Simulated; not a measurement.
# Fermi surface of Pd$_{3}$Au (space group Pm-3m, No. 221)

```
CELL_PARAMETERS angstrom
3.96768 0.00000 0.00000
0.00000 3.96768 0.00000
0.00000 0.00000 3.96768
ATOMIC_POSITIONS crystal
Pd 0.50000 0.50000 0.00000
Pd 0.50000 0.00000 0.50000
Pd 0.00000 0.50000 0.50000
Au 0.00000 0.00000 0.00000
```

Theory: DFT PBE, scalar-relativistic, plane waves, PAW; levels and slopes on a dense k mesh at the converged density. No spin polarisation. k mesh for the levels: 30×30×30. Unrelaxed database geometry (residual pressure 4 GPa). The cell comes from a database of computed structures, not from a measurement.

## 1. The sheets

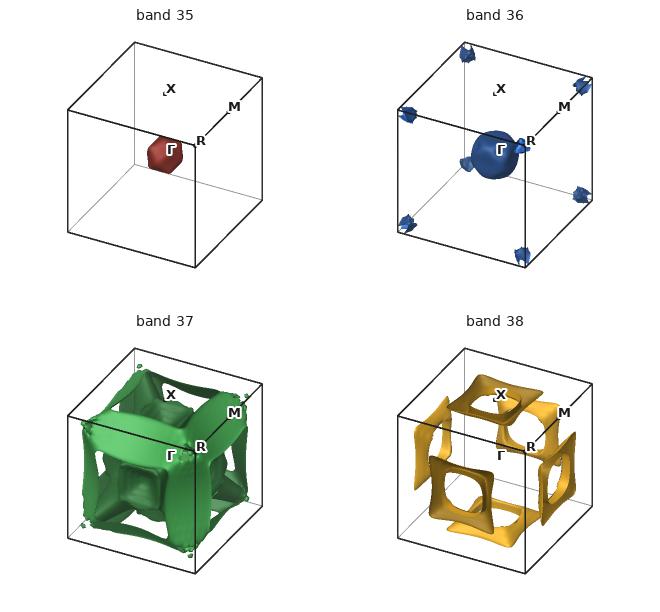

Fermi surface of this crystal. Each panel holds one band. The brighter face of a sheet looks towards empty states.

Q: Describe the Fermi surface sheet by sheet.

A: Four bands cross the Fermi level; this is a three-dimensional metal. One further band (34) only grazes it, and is left out of the picture of the sheets.

Band 35: one hole pocket centred at Γ (0.78 % of the zone).
Band 36: one hole pocket centred at Γ (1.8 % of the zone) and one hole pocket centred at R (0.51 % of the zone), only 20 meV deep.
Band 37: a multiply connected open sheet, with filled and empty regions both running through the repeated zones in all directions (the band is filled at X and empty at Γ, R and M) and specks under 0.04 % of the zone, which the mesh doesn't resolve and which may come from the interpolation.
Band 38: three electron pockets in a ring or shell around X (each 1.3 % of the zone).
A pocket cut by a face of the zone is counted once with the part on the opposite face.
The shape of the surface of band 37 changes its kind within 0.04 eV of this level, so small parts may appear, vanish, join or separate.

Q: What does the calculation give for N(E_F) and the Drude plasma frequency?

A: The density of states at the Fermi level is 5.6 states/eV per primitive cell. The intraband plasma frequency is 5.5 eV in all directions.

## 2. Speeds

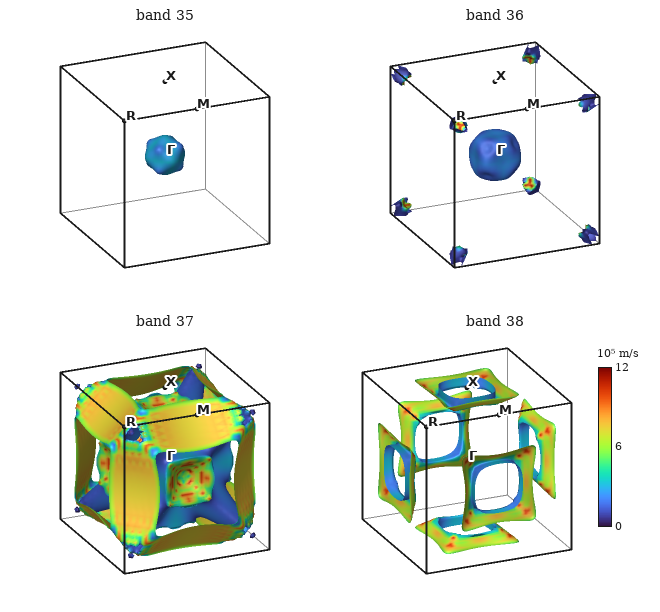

Fermi surface of this crystal, coloured by the Fermi speed.

Q: Give the range and mean of the Fermi speed for each band.

A: Band 35: 2.1 to 3.1 × 10⁵ m/s over most of the sheet, 2.7 × 10⁵ m/s on average over states. Band 36: 0.68 to 10 × 10⁵ m/s over most of the sheet, 1.8 × 10⁵ m/s on average over states. Band 37: 1.2 to 9.0 × 10⁵ m/s over most of the sheet, 3.1 × 10⁵ m/s on average over states. Band 38: 2.0 to 8.6 × 10⁵ m/s over most of the sheet, 4.5 × 10⁵ m/s on average over states.

Q: Which of these bands adds most to the density of states at the Fermi level?

A: Band 37, with 3.8 of 5.6 states/eV per cell.

## 3. Cuts and bands

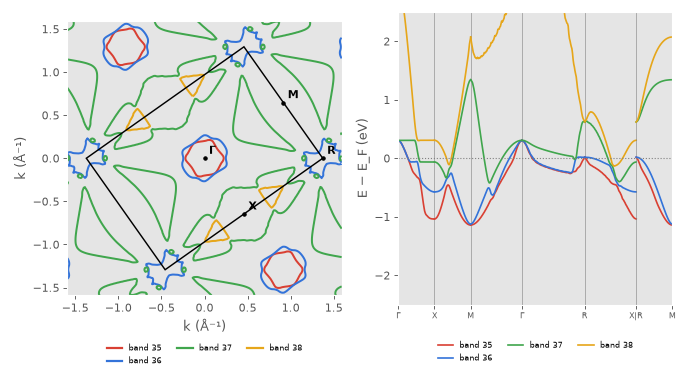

This crystal: cut through the Fermi surface in the plane through Γ, R and M, and the bands that cross the Fermi level.

Q: For each band, read its level at the labelled points (eV from the Fermi level).

A:
| band | Γ | R | M | X |
| --- | --- | --- | --- | --- |
| band 35 | +0.31 | +0.02 | −1.14 | −1.04 |
| band 36 | +0.31 | +0.02 | −1.13 | −0.57 |
| band 37 | +0.31 | +0.62 | +1.34 | −0.06 |
| band 38 | above | +0.62 | +2.07 | +0.31 |

Negative values are filled states; "above" and "below" lie outside the plotted window.

Spin-orbit coupling is left out; with Pd and Au it can split, shift or remove sheets. A band edge lies within 0.03 eV of the Fermi level, so pockets and density of states there aren't settled. Necks and pockets thinner than about two mesh steps aren't resolved, so separate pockets may in truth be joined.

The run (self-consistency and the dense mesh) took 120 s on 1 thread of Arm Neoverse V1 (shared host), peak memory 1.1 GiB.
